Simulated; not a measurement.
## Collinear magnetic orders of Fe

Does Fe prefer parallel or opposed moments?

Calculated with an electronic-structure code; LDA; plane-wave spin-polarised DFT, collinear, default PAW files, self-consistent single point.

The database entry behind the starting cell differs from later determinations by our own check (an axis about 0.7 % long against later determinations), so it need not match the best structure at ambient conditions.

### Step 1. Starting point

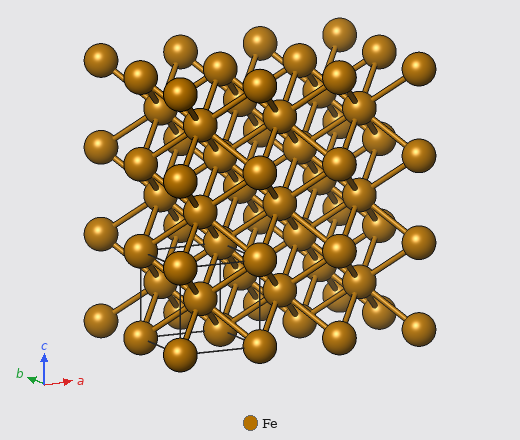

Start, viewed from a free direction; iron orange. 3×2×3 cells are drawn. This picture shows the conventional cell, with its axes. Some periodic images of atoms are drawn too.

### Step 2. Start 1: ferro +

The density is converged from the given moments; the state reached depends on that start.

All moments start parallel, the simplest order.

input.yaml reads:

```yaml
crystal:
  lattice:
    - [-1.443, 1.443, 1.443]
    - [1.443, -1.443, 1.443]
    - [1.443, 1.443, -1.443]
  atoms:
    - { symbol: Fe, position: [0.0, 0.0, 0.0], spin: 2.8 }
magnetization:
  spin_polarized: true
kpoints:
  mp_grid: { grid: [16, 16, 16] }
hamiltonian:
  xc: lda
scf:
  occupations: { method: fermi_dirac, width: 0.1 }
  lower_state_search: "off"
checkpoint:
  write: ground.run
  compress: false
  write_wavefunctions: false
  write_every: 100000
```

Started as:

```sh
> dft run input.yaml --threads 2 --pin off --max-ram 5120MiB --backend cpu --events-out ev --progress --plain --runs-dir out
```

Numbers of over 12 decimals in the logs are rounded to 6 here.

Log:

```text
Engine: dft, aarch64-unknown-linux-gnu
Pseudopotentials: kind: paw
Pseudopotential: Fe, paw, valence charge 16, recommended cutoff 420 eV (normal), Fe.paw
Functional definition: SPW92
  exchange = slater_x
  correlation = pw_c
Crystal: 1 atoms, lattice volume = 12.019 Å³
Basis set: ecut = 420 eV, 225 PW (Γ)
Bands: 14, of which v1, the nominal top of the filled ones, is band 8 counted from 1 (7 counted from 0)
Symmetry: 48 space group operations
Space group: Im-3m (ITA 229), of the structure as read, at distance tolerance 2.3e-5 Å
Magnetic group: BNS 229.140 (UNI 1642), of the structure as read, at distance tolerance 2.3e-5 Å
k-points: 145 of 4096
Non-local potential: Fe, projectors of the file, l = 0: 3, l = 1: 2, l = 2: 3, l = 3: 1
PAW form: soft (Blöchl's): semilocal exchange-correlation on the pseudo side does not see the compensation charge
PAW frozen core: Fe, regenerated for the run's functional, and the local potential with it (the file was generated under x = pbe(κ = 0.804, μ = 0.219515), c = pbe(β = 0.066725))
PAW one-centre angular grid: Fe, 590 points (default); XC on 64 Gauss nodes
Initial density: superposition of atomic densities (chi_scale 0.1, normalization cell)
Starting moments: Σ|m| = 2.8 μB on 1 of 1 site
Initial wavefunctions: pseudopotential atomic-orbital guess
Functional: x = slater, c = lda
iter 1 solved again at ethr=2.42e-3 eV; its pass at ethr=3.10e-3 eV (dr2=3.87e-1 eV) is discarded
SCF iter   1: F=—  HF=-4419.771390 eV  |F-HF|=—  |Δ(HF+E_count)|=         —  Δρ=6.18e-2 (↑6.18e-2 ↓3.47e-2)  dr2=3.87e-1  dr2_m=1.22e-1  M=2.336 μB ∫|m|=2.356 μB  β_m=0.30  ethr=2.42e-3  ⟨swp⟩=1.0  Hψ=25614  notcnv=0
preconditioner: auto → none  [metal: Δε(μ)=0.006 eV  Ē_g=14.300 eV  σ=0.100 eV  W_gap=0.01  n_scr=0 (ndim 8)  ℏωp=30.3 eV  f_vac=0.000  D(μ)=1.02/eV (n_scr^D=12)]
SCF iter   2: F=—  HF=-4419.758906 eV  |F-HF|=—  |Δ(HF+E_count)|=   1.25e-2  Δρ=2.17e-2 (↑1.50e-2 ↓2.17e-2)  dr2=7.72e-3  dr2_m=3.37e-2  M=2.382 μB ∫|m|=2.408 μB  β_m=0.30  ethr=2.42e-3  ⟨swp⟩=2.4  Hψ=6582  notcnv=0
SCF iter   3: F=—  HF=-4419.778119 eV  |F-HF|=—  |Δ(HF+E_count)|=   1.92e-2  Δρ=1.80e-2 (↑1.80e-2 ↓1.61e-2)  dr2=8.74e-3  dr2_m=2.70e-2  M=2.336 μB ∫|m|=2.373 μB  β_m=0.30  ethr=4.82e-5  ⟨swp⟩=2.3  Hψ=9164  notcnv=0  defer=58
SCF iter   4: F=—  HF=-4419.786730 eV  |F-HF|=—  |Δ(HF+E_count)|=   8.61e-3  Δρ=1.22e-2 (↑1.08e-2 ↓1.22e-2)  dr2=1.24e-3  dr2_m=1.43e-2  M=2.324 μB ∫|m|=2.369 μB  β_m=0.30  ethr=4.82e-5  ⟨swp⟩=2.0  Hψ=6565  notcnv=0  defer=58
SCF iter   5: F=—  HF=-4419.796644 eV  |F-HF|=—  |Δ(HF+E_count)|=   9.91e-3  Δρ=9.39e-3 (↑9.03e-3 ↓9.39e-3)  dr2=5.91e-5  dr2_m=9.33e-3  M=2.307 μB ∫|m|=2.358 μB  β_m=0.30  ethr=7.75e-6  ⟨swp⟩=1.3  Hψ=4115  notcnv=0  defer=58
SCF iter   6: F=—  HF=-4419.802201 eV  |F-HF|=—  |Δ(HF+E_count)|=   5.56e-3  Δρ=7.44e-3 (↑7.08e-3 ↓7.44e-3)  dr2=3.15e-5  dr2_m=5.79e-3  M=2.295 μB ∫|m|=2.351 μB  β_m=0.30  ethr=3.70e-7  ⟨swp⟩=2.0  Hψ=6331  notcnv=0  defer=58
SCF iter   7: F=—  HF=-4419.805286 eV  |F-HF|=—  |Δ(HF+E_count)|=   3.09e-3  Δρ=5.80e-3 (↑5.77e-3 ↓5.80e-3)  dr2=7.76e-7  dr2_m=3.69e-3  M=2.285 μB ∫|m|=2.345 μB  β_m=0.30  ethr=1.97e-7  ⟨swp⟩=2.0  Hψ=6261  notcnv=0  defer=58
Mixer restart at iter 7: flushing history
spin-set hold released at iteration 7 (site moments contracting): the magnetisation degrees of freedom join the quasi-Newton model from the next iteration; the mixer history was flushed
SCF iter   8: F=—  HF=-4419.807025 eV  |F-HF|=—  |Δ(HF+E_count)|=   1.74e-3  Δρ=4.67e-3 (↑4.67e-3 ↓4.61e-3)  dr2=4.29e-6  dr2_m=2.37e-3  M=2.278 μB ∫|m|=2.340 μB  β_m=0.64  ethr=6.25e-10  ⟨swp⟩=3.5  Hψ=10152  notcnv=0
SCF iter   9: F=—  HF=-4419.809370 eV  |F-HF|=—  |Δ(HF+E_count)|=   2.34e-3  Δρ=1.20e-3 (↑2.38e-4 ↓1.20e-3)  dr2=1.08e-4  dr2_m=4.38e-5  M=2.253 μB ∫|m|=2.324 μB  β_m=0.75  ethr=4.85e-9  ⟨swp⟩=3.5  Hψ=8748  notcnv=0  defer=47
SCF iter  10: F=—  HF=-4419.809477 eV  |F-HF|=—  |Δ(HF+E_count)|=   1.07e-4  Δρ=2.15e-3 (↑2.15e-3 ↓4.54e-4)  dr2=4.81e-4  dr2_m=9.30e-5  M=2.247 μB ∫|m|=2.318 μB  β_m=0.60  ethr=4.85e-9  ⟨swp⟩=3.0  Hψ=8759  notcnv=0  defer=47  recentre
SCF iter  11: F=—  HF=-4419.809374 eV  |F-HF|=—  |Δ(HF+E_count)|=   1.03e-4  Δρ=1.52e-4 (↑1.37e-4 ↓1.52e-4)  dr2=3.28e-8  dr2_m=2.27e-6  M=2.247 μB ∫|m|=2.317 μB  β_m=0.80  ethr=4.85e-9  ⟨swp⟩=3.0  Hψ=8781  notcnv=0  defer=47
SCF iter  12: F=—  HF=-4419.809376 eV  |F-HF|=—  |Δ(HF+E_count)|=   2.16e-6  Δρ=4.33e-5 (↑4.29e-5 ↓4.33e-5)  dr2=9.48e-9  dr2_m=1.98e-7  M=2.247 μB ∫|m|=2.317 μB  β_m=0.90  ethr=2.05e-10  ⟨swp⟩=3.0  Hψ=8588  notcnv=0
SCF iter  13: F=-4419.809376 eV  HF=-4419.809376 eV  |F-HF|=8.60e-10  |Δ(HF+E_count)|=   2.81e-7  Δρ=2.81e-6 (↑1.75e-6 ↓2.81e-6)  dr2=9.43e-10  dr2_m=2.49e-10  M=2.247 μB ∫|m|=2.317 μB  ethr=5.93e-11  ⟨swp⟩=3.0  Hψ=8483  notcnv=0
SCF 1 converged in 13 iterations: F = -4419.809376 eV  dr2 = 9.43e-10
  greatest PAW one-centre occupation: 1.003 electrons in one spin orbital (limit 2), on the Fe atom at site 0 (counted from 0), in its partial waves of l = 1
SCF converged after 13 iterations
Magnetization: 2.2467 μB (9.1233 up, 6.8767 down)
Absolute magnetization: 2.3169 μB (∫|ρ↑−ρ↓|, with the PAW one-centre terms)
Spin contamination: 0.0277 ħ² per cell (⟨S²⟩ above its minimum at these occupations)
Per-site moments (μB) at R_I (Å): [(2.266028, 1.030982)]
Free energy (F): -4419.809376 eV
Harris-Foulkes:  -4419.809376 eV  (|F-HF|=8.60e-10)
Internal energy: -4419.774817 eV  (E = F + TS)
E sigma→0 (E₀):  -4419.792097 eV
Entropy (-TS):   -0.034559 eV (-34.559 meV/atom)
Fermi energy:    16.914790 eV
--- Per-component energies (eV) ---
  E_band       = -232.294796
  E_kinetic    = 349.277074
  E_local      = -2137.135633  (includes V_loc(G=0)·N_el)
  E_nonlocal   = 223.126728
  E_hartree    = 890.969384
  E_xc         = -116.434128
  E_vxc        = -150.677438  (∫ρ·V_xc dr)
  E_paw        = -1305.770676  (= ΣΔE_a)
  E_vpaw       = -298.827021  (= ΣTr[D̂ρ^β])
  E_aug_tail   = 0.000860  (compensation charges beyond the density's cutoff)
  E_ewald      = -2324.209962
  E_core_change = 0.401536  (= ΣΔE_core)
  E_smearing   = -0.034559  (= −TS)
  E_closure    = 0.000000  (closes the sum)
  Σ components = -4419.809376   (vs F -4419.809376, Δ=0.00e0)
```

Run time: 2.3 s. Hardware: 2 threads of Arm Neoverse V2, shared host; peak memory 0.27 GiB.

Reading the cycles: dr2 is the Hartree energy of the density residual (eV), the measure of convergence; HF is the Harris–Foulkes estimate of the energy, which meets the free energy F at convergence.

Site moment by atom:

```
atom  site moment (μB)
 Fe1              2.27
```

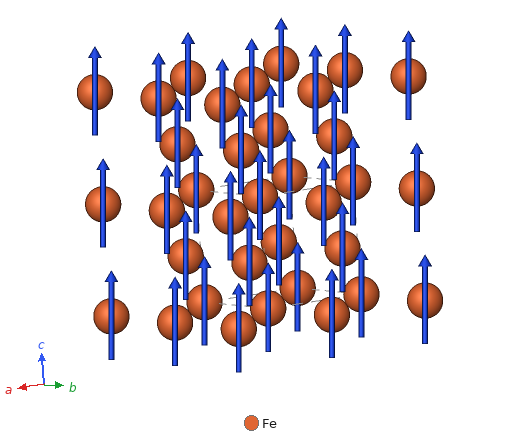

Site moment as arrows, the longest 2.27 μB. Up and down stand for the sign. Arrows give size and sign along the axis of quantisation, drawn up and down the page. 2×2×2 conventional cells are drawn. Some periodic images of atoms are drawn too.

The run ends ferromagnetic, with moments up to 2.27 μB.

### Step 3. Start 2: antiferro q=(1/2,1/2,1/2) +−

Wavevectors q are in fractions of the reciprocal vectors of the first cell as typed.

Opposed moments come next; the k mesh has the same density, so that energies compare.

The cell is doubled to 2 atoms to hold this order.

input.yaml, the sections that differ from step 2:

```yaml
crystal:
  lattice:
    - [-2.886, 2.886, 2.886]
    - [0.0, 0.0, 2.886]
    - [0.0, 2.886, 0.0]
  atoms:
    - { symbol: Fe, position: [0.0, 0.0, 0.0], spin: 2.8 }
    - { symbol: Fe, position: [0.5, 0.0, 0.0], spin: -2.8 }
kpoints:
  mp_grid: { grid: [8, 16, 16] }
# magnetization, hamiltonian, scf, checkpoint: as in step 2
```

Log:

```text
[...]
Crystal: 2 atoms, lattice volume = 24.037 Å³
Basis set: ecut = 420 eV, 461 PW (Γ)
Bands: 23, of which v1, the nominal top of the filled ones, is band 16 counted from 1 (15 counted from 0)
[... 1 set-up line as in the run before ...]
[...]
k-points: 85 of 2048
[...]
Starting moments: Σ|m| = 5.6 μB on 2 of 2 sites
Starting magnetic order: antiferromagnet; a translation exchanges its spin sublattices: spin-degenerate at every k-point
[...]
SCF iter  19: F=-8838.856133 eV  HF=-8838.856133 eV  |F-HF|=3.86e-10  |Δ(HF+E_count)|=   4.77e-8  Δρ=3.42e-6 (↑3.42e-6 ↓3.42e-6)  dr2=9.84e-10  dr2_m=2.19e-9  M=0.000 μB ∫|m|=3.222 μB  ethr=2.39e-10  ⟨swp⟩=1.0  Hψ=5598  notcnv=0
SCF 1 converged in 19 iterations: F = -8838.856133 eV  dr2 = 9.84e-10
[...]
SCF converged after 19 iterations
Magnetization: 0.0000 μB (16.0000 up, 16.0000 down)
Absolute magnetization: 3.2222 μB (∫|ρ↑−ρ↓|, with the PAW one-centre terms)
[...]
Per-site moments (μB) at R_I (Å): [(1.556045, 1.030982), (-1.556045, 1.030982)]
Free energy (F): -8838.856133 eV
[...]
Internal energy: -8838.657627 eV  (E = F + TS)
E sigma→0 (E₀):  -8838.756880 eV
Entropy (-TS):   -0.198505 eV (-99.253 meV/atom)
Fermi energy:    17.126049 eV
[...]
```

Elapsed: 2.4 s, on 2 threads; peak memory 0.32 GiB; 4.6 s of CPU time.

Site moment by atom:

```
atom  site moment (μB)
 Fe1              1.56
 Fe2             -1.56
```

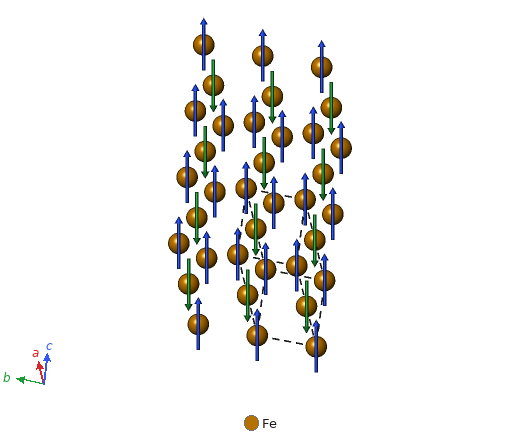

Site moment as arrows, the longest 1.56 μB. Up and down stand for the sign. Arrows give size and sign along the axis of quantisation, drawn up and down the page. The two directions have two colours. 1×2×3 cells are drawn. Some periodic images of atoms are drawn too.

The run ends antiferromagnetic, with moments up to 1.56 μB, 381 meV an atom above the first run in free energy.

### Step 4. Run 3 (antiferro q=(0,0,1/2) +−)

The density is converged from the given moments; the state reached depends on that start.

This order needs a doubled cell of 2 atoms.

This run holds the same structure in another cell (a 4.999 → 2.499 Å, b 2.886 → 2.499 Å, c 2.886 → 4.999 Å, α 90.0 → 109.5°, β 54.7 → 109.5°, γ 54.7 → 109.5°).

input.yaml, the sections that differ from step 3:

```yaml
crystal:
  lattice:
    - [-1.443, 1.443, 1.443]
    - [1.443, -1.443, 1.443]
    - [2.886, 2.886, -2.886]
  atoms:
    - { symbol: Fe, position: [0.0, 0.0, 0.0], spin: 2.8 }
    - { symbol: Fe, position: [0.0, 0.0, 0.5], spin: -2.8 }
kpoints:
  mp_grid: { grid: [16, 16, 8] }
# magnetization, hamiltonian, scf, checkpoint: as in step 3
```

Log:

```text
[...]
Crystal: 2 atoms, lattice volume = 24.037 Å³
Basis set: ecut = 420 eV, 459 PW (Γ)
Bands: 23, of which v1, the nominal top of the filled ones, is band 16 counted from 1 (15 counted from 0)
Symmetry: 8 space group operations
[...]
k-points: 333 of 2048
[...]
Starting moments: Σ|m| = 5.6 μB on 2 of 2 sites
[...]
SCF converged after 17 iterations
Magnetization: 0.0000 μB (16.0000 up, 16.0000 down)
Absolute magnetization: 4.1108 μB (∫|ρ↑−ρ↓|, with the PAW one-centre terms)
[...]
Per-site moments (μB) at R_I (Å): [(1.993769, 1.030982), (-1.993769, 1.030982)]
Free energy (F): -8839.225950 eV
[...]
Internal energy: -8839.110203 eV  (E = F + TS)
E sigma→0 (E₀):  -8839.168077 eV
Entropy (-TS):   -0.115748 eV (-57.874 meV/atom)
Fermi energy:    17.175210 eV
[...]
```

Run time: 6.9 s. Hardware: 2 threads; peak memory 0.46 GiB.

Site moment by atom:

```
atom  site moment (μB)
 Fe1              1.99
 Fe2             -1.99
```

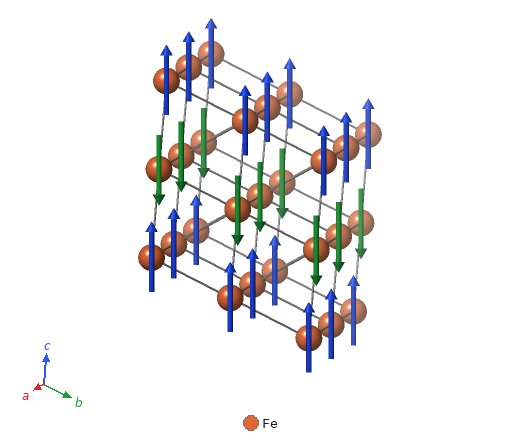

Site moment as arrows, the longest 1.99 μB. Up and down stand for the sign. Arrows give size and sign along the axis of quantisation, drawn up and down the page. The two directions have two colours. 2×2×1 cells are drawn. Some periodic images of atoms are drawn too.

The run ends antiferromagnetic, with moments up to 1.99 μB, 196 meV an atom above the first run in free energy.

### Step 5. Energies of the orders

Lowest of the starts tried; no proof of the ground state. Ranking, by row:

```
                 typed order        final state  order kept  energy over the lowest (meV an atom)  energy (meV a magnetic atom)  largest moment (μB)  net moment (μB a cell)  atoms
                     ferro +      ferromagnetic         yes                                     0                             0                2.266                   2.247      1
    antiferro q=(0,0,1/2) +-  antiferromagnetic         yes                                 196.4                         196.4                1.994                       0      2
antiferro q=(1/2,1/2,1/2) +-  antiferromagnetic         yes                                 381.3                         381.3                1.556                       0      2
```

### Step 6. Check by the couplings

Couplings from a run on the lowest state (constrained moments), the nearest shells, then any above a tenth of the largest J:

```
 pair  distance (Å)  mean J (meV)  range within the shell (meV)
Fe–Fe          2.50          12.4                             0
Fe–Fe          2.89          10.0                             0
Fe–Fe          4.08        -0.260                             0
Fe–Fe          4.79         -1.80                             0
Fe–Fe          5.00         0.153                             0
Fe–Fe          5.77         0.157                             0
Fe–Fe          6.29       -0.0798                             0
Fe–Fe          6.45         0.143                             0
Fe–Fe          7.50         0.624                           1.5
```

With E = −Σ J e·e over ordered pairs, summed pair by pair out to 10.31 Å, the orders cost (meV a magnetic atom):

```
                 typed order  self-consistent  from the couplings
                     ferro +              0.0                 0.0
    antiferro q=(0,0,1/2) +-            196.4               150.3
antiferro q=(1/2,1/2,1/2) +-            381.3               158.5
```

### Step 7. Outcome

| Property | Result |
| --- | --- |
| lowest state found | ferromagnetic (typed ferro +) |
| largest site moment in that state | 2.27 μB |
| net moment a cell in that state | 2.25 μB |
| next state | antiferromagnetic, 196 meV a magnetic atom higher |

**Reading.** Of the runs that finished, the ferromagnetic state from the start «ferro +» lies lowest, with moments up to 2.27 μB, 196 meV a magnetic atom below the next, an antiferromagnetic state. The couplings rank the orders as the self-consistent runs do; the largest miss is 223 meV, on an order at 381 meV.

Caveats: Only free energies at a smearing of 0.1 eV are compared; with states at the Fermi level the differences shift at zero width. Only 3 distinct end states were reached, which is no proof of the ground state: further patterns and wavevectors are not in the ranking. The cell is a database entry; whether it is the phase that this substance takes at low temperature was not checked, so the results belong to this structure alone. The program's own search for lower states was off in the run that this rests on.

[Logs and program files are shortened in this print: banners, set-up blocks, solver, clock and traceback lines can be left out without a mark of their own.]

[Logs are printed without paths, hosts, clocks, repeated set-up lines and the standing remarks that a program may print on its own settings, such as how far it seeks lower states.]

[Hosts, paths, dates, database ids (printed as entryN), source tags and the programs' standing remarks are cut or masked in the printed files.]

[Where a cell is said to come from a database of computed structures, the database is the Materials Project.]
